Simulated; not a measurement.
**AlGa$_{3}$N$_{4}$: geometry relaxation (part 1 of 2)**

AlGa$_{3}$N$_{4}$ (8 atoms in the cell), computed with DFT PBEsol, scalar-relativistic, plane waves, PAW, no spin polarisation.

The structure derives from a Materials Project entry. It belongs to a series of runs on one base structure; here: cell and atoms relaxed tightly for response.

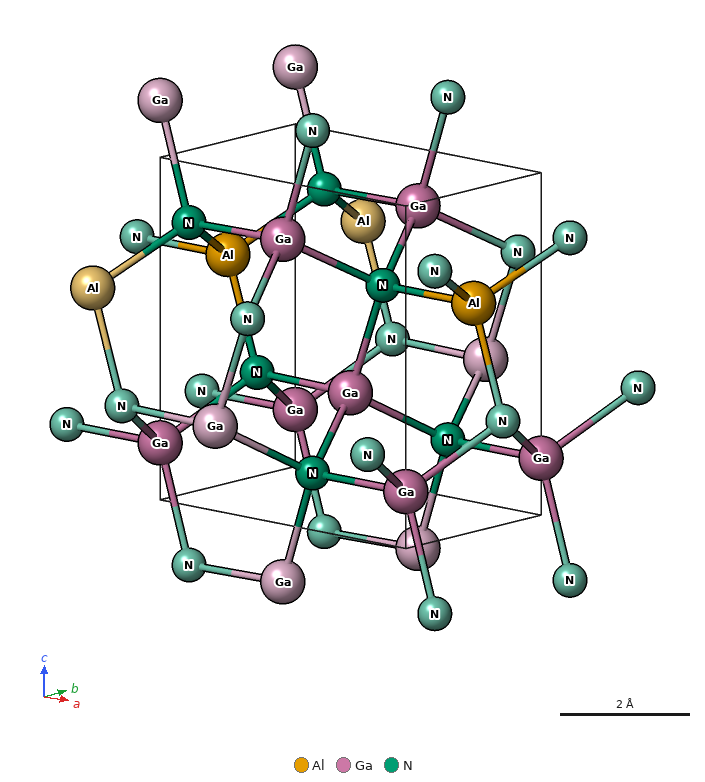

*The starting structure (ball-and-stick view of the cell of the calculation, seen at an oblique angle; neighbours outside the cell are drawn fainter). An atom can appear more than once, as a periodic image.*

## Input
```yaml
crystal:
  lattice:
    - [5.1423511975, 0.0, 0.0001215051]
    - [0.0, 3.1649847993, 0.0]
    - [-0.0035856872, 0.0, 5.4784941361]
  atoms:
    - { symbol: Al, position: [0.0006034231, 0.5, 0.6673576237] }
    - { symbol: Ga, position: [0.4991167018, 0.5, 0.3349195803] }
    - { symbol: Ga, position: [0.4990273841, 0.0, 0.831557] }
    - { symbol: Ga, position: [0.9998617824, 0.0, 0.1661805289] }
    - { symbol: "N", position: [0.1196687537, 0.5, 0.3400974153] }
    - { symbol: "N", position: [0.1176459793, 0.0, 0.8263760592] }
    - { symbol: "N", position: [0.6204436394, 0.0, 0.1662162871] }
    - { symbol: "N", position: [0.6312323462, 0.5, 0.6672965054] }
basis:
  ecutwfc: 420
kpoints:
  mp_grid: { grid: [6, 8, 6] }
hamiltonian:
  xc: pbesol
scf:
  occupations: { method: fixed }
output:
  forces: true
  stress: true
  eigenvalues: true
relax:
  adjacent_minimum: "off"
  f_tol: 0.001
  max_steps: 60
  cell: { stress_tol: 0.01 }
```

Hardware: 4 threads of Intel Xeon (Granite Rapids), 32 GiB of memory available, shared host.

Command:
```bash
dft run input.yaml --threads 4 --pin off --max-ram 12288MiB --backend cpu --events-out ev --progress --plain --runs-dir out
```

## Output
```
Engine: dft, x86_64-unknown-linux-gnu
Pseudopotentials: kind: paw
Pseudopotential: Al, paw, valence charge 3, recommended cutoff 420 eV (normal), Al.paw
Pseudopotential: Ga, paw, valence charge 13, recommended cutoff 420 eV (normal), Ga.paw
Pseudopotential: N, paw, valence charge 5, recommended cutoff 420 eV (normal), N.paw
Functional definition: PBEsol
  exchange = pbesol_x
  correlation = pbesol_c
Crystal: 8 atoms, lattice volume = 89.165 Å³
Basis set: ecut = 420 eV, 1749 PW (Γ), exchange–correlation on 72×48×80 points (8 copies of the dense FFT grid, shifted against one another)
Bands: 39, of which v1, the nominal top of the filled ones, is band 31 counted from 1 (30 counted from 0)
Symmetry: 2 space group operations
Space group: Pm (ITA 6), of the structure as read, at distance tolerance 4.5e-5 Å
k-points: 100 of 288 (time reversal used)
Non-local potential: Al, projectors of the file, l = 0: 2, l = 1: 2, l = 2: 1
Non-local potential: Ga, projectors of the file, l = 0: 2, l = 1: 2, l = 2: 3, l = 3: 1
Non-local potential: N, projectors of the file, l = 0: 2, l = 1: 2, l = 2: 1
PAW form: soft (Blöchl's): semilocal exchange-correlation on the pseudo side does not see the compensation charge
PAW frozen core: Al, regenerated for the run's functional, and the local potential with it (the file was generated under x = pbe(κ = 0.804, μ = 0.2195149727645171), c = pbe(β = 0.06672455060314922))
PAW frozen core: Ga, regenerated for the run's functional, and the local potential with it (the file was generated under x = pbe(κ = 0.804, μ = 0.2195149727645171), c = pbe(β = 0.06672455060314922))
PAW frozen core: N, regenerated for the run's functional, and the local potential with it (the file was generated under x = pbe(κ = 0.804, μ = 0.2195149727645171), c = pbe(β = 0.06672455060314922))
PAW one-centre angular grid: Al, 110 points (default); XC on 64 Gauss nodes
PAW one-centre angular grid: Ga, 590 points (default); XC on 64 Gauss nodes
PAW one-centre angular grid: N, 110 points (default); XC on 64 Gauss nodes
Initial density: superposition of atomic densities (neutral atoms: chi_scale 0, normalization atom), corrected by the library's trained network
Initial wavefunctions: pseudopotential atomic-orbital guess
Functional: x = pbesol(κ = 0.804, μ = 0.12345679012345678), c = pbesol(β = 0.046)
SCF iter   1: F=—  HF=-13274.507144 eV  |F-HF|=—  |Δ(HF+E_count)|=         —  Δρ=1.22e-2  dr2=1.33e-1  ethr=1.77e-3  ⟨swp⟩=4.7  Hψ=13102  notcnv=0  defer=570
preconditioner: auto → Resta (q_TF=auto, 2.568 Å⁻¹)  ε∞=4.7  [insulator: Δε(μ)=2.277 eV  Ē_g=16.114 eV  n_scr=22 (ndim 8)  ℏωp=31.0 eV  f_vac=0.000  ε∞_Penn≈4.7]
SCF iter   2: F=—  HF=-13274.469182 eV  |F-HF|=—  |Δ(HF+E_count)|=   3.80e-2  Δρ=1.89e-3  dr2=3.43e-3  ethr=2.14e-4  ⟨swp⟩=2.0  Hψ=5768  notcnv=0  defer=597
SCF iter   3: F=—  HF=-13274.468638 eV  |F-HF|=—  |Δ(HF+E_count)|=   5.44e-4  Δρ=9.13e-4  dr2=7.57e-4  ethr=5.53e-6  ⟨swp⟩=2.0  Hψ=4977  notcnv=0  defer=600
SCF iter   4: F=—  HF=-13274.468573 eV  |F-HF|=—  |Δ(HF+E_count)|=   6.57e-5  Δρ=2.48e-4  dr2=5.19e-5  ethr=1.22e-6  ⟨swp⟩=3.0  Hψ=6893  notcnv=0  defer=600
SCF iter   5: F=—  HF=-13274.468523 eV  |F-HF|=—  |Δ(HF+E_count)|=   4.95e-5  Δρ=1.15e-4  dr2=9.65e-6  ethr=8.37e-8  ⟨swp⟩=2.0  Hψ=6671  notcnv=0  defer=381
SCF iter   6: F=—  HF=-13274.468525 eV  |F-HF|=—  |Δ(HF+E_count)|=   2.08e-6  Δρ=3.62e-5  dr2=1.36e-6  ethr=1.56e-8  ⟨swp⟩=2.6  Hψ=6827  notcnv=0  defer=384
SCF iter   7: F=-13274.468525 eV  HF=-13274.468525 eV  |F-HF|=5.29e-9  |Δ(HF+E_count)|=   2.23e-7  Δρ=1.01e-5  dr2=8.67e-8  ethr=1.61e-10  ⟨swp⟩=9.5  Hψ=21411  notcnv=0
SCF 1 converged in 7 iterations: F = -13274.468525 eV  dr2 = 8.67e-8
  greatest PAW one-centre occupation: 0.995 electrons in one spin orbital (limit 2), on the Ga atom at site 3 (counted from 0), in its partial waves of l = 2
relax step   1: F+E_penalty+E_count = -13274.46852503 eV  Δ(F+E_penalty+E_count) = +0.000e0 eV  max|allowed force component| = 4.411e-3 eV/Å  Δτ_max = 0.0000 Å  P = -0.008 GPa  Ω = 89.165 Å³  (7 SCF iters, dr2 threshold 1.00e-7 eV, accepted)
Crystal: 8 atoms, lattice volume = 89.163 Å³
Initial density: handed on by an earlier stage of this run
Initial wavefunctions: those handed on with the density
iter 1 solved again at ethr=4.09e-10 eV; its pass at ethr=3.10e-3 eV (dr2=2.54e-7 eV) is discarded
SCF iter   1: F=—  HF=-13274.468542 eV  |F-HF|=—  |Δ(HF+E_count)|=         —  Δρ=2.70e-5  dr2=2.64e-7  ethr=4.09e-10  ⟨swp⟩=2.9  Hψ=14814  notcnv=0
preconditioner: auto → Resta (q_TF=auto, 2.568 Å⁻¹)  ε∞=4.7  [insulator: Δε(μ)=2.359 eV  Ē_g=16.135 eV  n_scr=22 (ndim 8)  ℏωp=31.0 eV  f_vac=0.000  ε∞_Penn≈4.7]
SCF iter   2: F=—  HF=-13274.468533 eV  |F-HF|=—  |Δ(HF+E_count)|=   9.65e-6  Δρ=1.36e-5  dr2=6.69e-8  ethr=4.09e-10  ⟨swp⟩=2.0  Hψ=6637  notcnv=0
SCF iter   3: F=—  HF=-13274.468533 eV  |F-HF|=—  |Δ(HF+E_count)|=   5.01e-9  Δρ=3.26e-6  dr2=8.15e-9  ethr=1.08e-10  ⟨swp⟩=2.0  Hψ=6143  notcnv=0
SCF iter   4: F=—  HF=-13274.468533 eV  |F-HF|=—  |Δ(HF+E_count)|=   1.29e-9  Δρ=1.22e-6  dr2=1.34e-9  ethr=1.31e-11  ⟨swp⟩=2.0  Hψ=6434  notcnv=0
SCF iter   5: F=-13274.468533 eV  HF=-13274.468533 eV  |F-HF|=1.91e-10  |Δ(HF+E_count)|=  2.02e-10  Δρ=5.19e-7  dr2=2.58e-10  ethr=1.96e-12  ⟨swp⟩=6.2  Hψ=17319  notcnv=0
SCF 2 converged in 5 iterations: F = -13274.468533 eV  dr2 = 2.58e-10
relax step   2: F+E_penalty+E_count = -13274.46853267 eV  Δ(F+E_penalty+E_count) = -7.643e-6 eV  max|allowed force component| = 2.330e-3 eV/Å  Δτ_max = 0.0002 Å  P = -0.004 GPa  Ω = 89.163 Å³  energy of the carried Pulay correction = +6.446e-6 eV  (5 SCF iters, dr2 threshold 1.22e-9 eV, accepted)
Crystal: 8 atoms, lattice volume = 89.161 Å³
iter 1 solved again at ethr=2.81e-10 eV; its pass at ethr=3.10e-3 eV (dr2=1.74e-7 eV) is discarded
SCF iter   1: F=—  HF=-13274.468550 eV  |F-HF|=—  |Δ(HF+E_count)|=         —  Δρ=1.76e-5  dr2=1.86e-7  ethr=2.81e-10  ⟨swp⟩=2.2  Hψ=12532  notcnv=0
SCF iter   2: F=—  HF=-13274.468540 eV  |F-HF|=—  |Δ(HF+E_count)|=   9.54e-6  Δρ=7.84e-6  dr2=3.67e-8  ethr=2.81e-10  ⟨swp⟩=2.0  Hψ=6661  notcnv=0
SCF iter   3: F=—  HF=-13274.468540 eV  |F-HF|=—  |Δ(HF+E_count)|=   8.82e-9  Δρ=2.17e-6  dr2=3.39e-9  ethr=5.92e-11  ⟨swp⟩=2.0  Hψ=6240  notcnv=0
SCF iter   4: F=—  HF=-13274.468540 eV  |F-HF|=—  |Δ(HF+E_count)|=  3.00e-10  Δρ=6.95e-7  dr2=6.14e-10  ethr=5.47e-12  ⟨swp⟩=2.7  Hψ=6426  notcnv=0
SCF iter   5: F=-13274.468540 eV  HF=-13274.468540 eV  |F-HF|=8.91e-11  |Δ(HF+E_count)|=  6.55e-11  Δρ=3.61e-7  dr2=1.25e-10  ethr=1.00e-12  ⟨swp⟩=6.1  Hψ=16766  notcnv=0
SCF 3 converged in 5 iterations: F = -13274.468540 eV  dr2 = 1.25e-10
relax step   3: F+E_penalty+E_count = -13274.46854038 eV  Δ(F+E_penalty+E_count) = -7.709e-6 eV  max|allowed force component| = 7.337e-4 eV/Å  Δτ_max = 0.0001 Å  P = +0.001 GPa  Ω = 89.161 Å³  energy of the carried Pulay correction = +1.361e-5 eV  (5 SCF iters, dr2 threshold 3.39e-10 eV, accepted)
Initial wavefunctions: pseudopotential atomic-orbital guess (no wavefunctions were taken with the density)
iter 1 solved again at ethr=3.21e-8 eV; its pass at ethr=3.10e-3 eV (dr2=1.99e-5 eV) is discarded
SCF iter   1: F=—  HF=-13274.468529 eV  |F-HF|=—  |Δ(HF+E_count)|=         —  Δρ=3.95e-6  dr2=8.95e-9  ethr=3.21e-8  ⟨swp⟩=3.2  Hψ=23708  notcnv=0  defer=594
preconditioner: auto → Resta (q_TF=auto, 2.568 Å⁻¹)  ε∞=4.7  [insulator: Δε(μ)=2.359 eV  Ē_g=16.138 eV  n_scr=22 (ndim 8)  ℏωp=31.0 eV  f_vac=0.000  ε∞_Penn≈4.7]
SCF iter   2: F=—  HF=-13274.468520 eV  |F-HF|=—  |Δ(HF+E_count)|=   8.59e-6  Δρ=1.91e-6  dr2=2.37e-9  ethr=1.44e-11  ⟨swp⟩=3.0  Hψ=8121  notcnv=0  defer=534
SCF iter   3: F=—  HF=-13274.468520 eV  |F-HF|=—  |Δ(HF+E_count)|=  2.55e-10  Δρ=1.17e-6  dr2=8.22e-10  ethr=3.82e-12  ⟨swp⟩=1.9  Hψ=3903  notcnv=0  defer=534
SCF iter   4: F=—  HF=-13274.468520 eV  |F-HF|=—  |Δ(HF+E_count)|=  3.27e-11  Δρ=7.82e-7  dr2=3.78e-10  ethr=1.33e-12  ⟨swp⟩=1.0  Hψ=3593  notcnv=0  defer=534
SCF iter   5: F=—  HF=-13274.468520 eV  |F-HF|=—  |Δ(HF+E_count)|=  3.09e-11  Δρ=2.14e-7  dr2=3.12e-11  ethr=1.00e-12  ⟨swp⟩=2.0  Hψ=4232  notcnv=0  defer=534
SCF iter   6: F=-13274.468520 eV  HF=-13274.468520 eV  |F-HF|=0.00e0  |Δ(HF+E_count)|=  5.46e-12  Δρ=5.19e-8  dr2=2.01e-12  ethr=1.00e-12  ⟨swp⟩=10.6  Hψ=22476  notcnv=0
SCF 4 converged in 6 iterations: F = -13274.468520 eV  dr2 = 2.01e-12
relax step   4: F+E_penalty+E_count = -13274.46852019 eV  Δ(F+E_penalty+E_count) = +2.018e-5 eV  max|allowed force component| = 7.466e-4 eV/Å  Δτ_max = 0.0000 Å  P = +0.001 GPa  Ω = 89.161 Å³  stress off target by 6.82e-3 GPa  SCF on the basis re-selected at this cell (its energy is not comparable with the rows above)  (6 SCF iters)
```

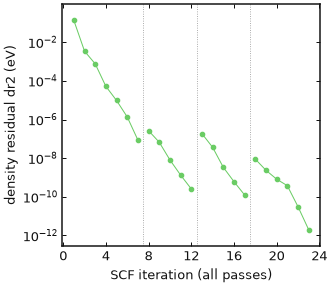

*Convergence of the self-consistent field: density residual dr2 against the SCF iteration. The dotted lines part the SCF passes of the relaxation: geometry steps, rejected trials and re-solves on a re-selected basis.*

The passes take 7, 5, 5 and 6 iterations.

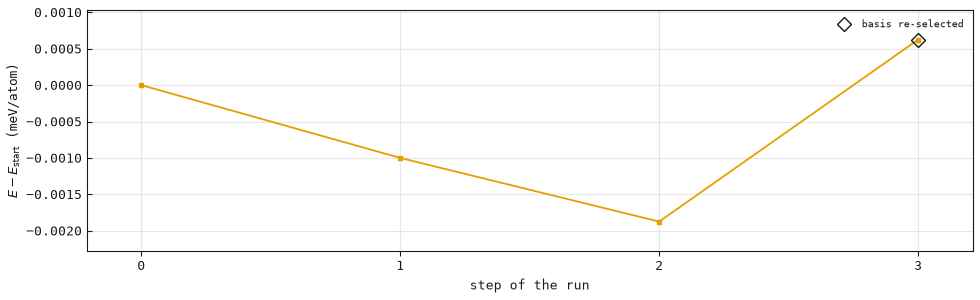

*Progress of the relaxation, step by step (the first geometry is step 0 here and step 1 in the log).*

No atom moves by more than 0.005 Å. The cell doesn't change. The space group stays Pm (No. 6). The energy falls by next to nothing (0.0 meV per atom) in 2 geometry steps. Largest force component: 0.0044 eV/Å at the start, 0.00075 eV/Å at the end. Pressure: −0.01 GPa at the start and 0.00 GPa at the end. A last SCF at the same geometry on a re-selected plane-wave basis shifts the energy by +0.0 meV per atom.

Time and hardware: the PBEsol cell relaxation behind this (8 atoms in its input) needed 15 s of wall time on 4 threads of Intel Xeon 6975P-C (Granite Rapids). The machine was shared, so the time is rough. The program was a development build.
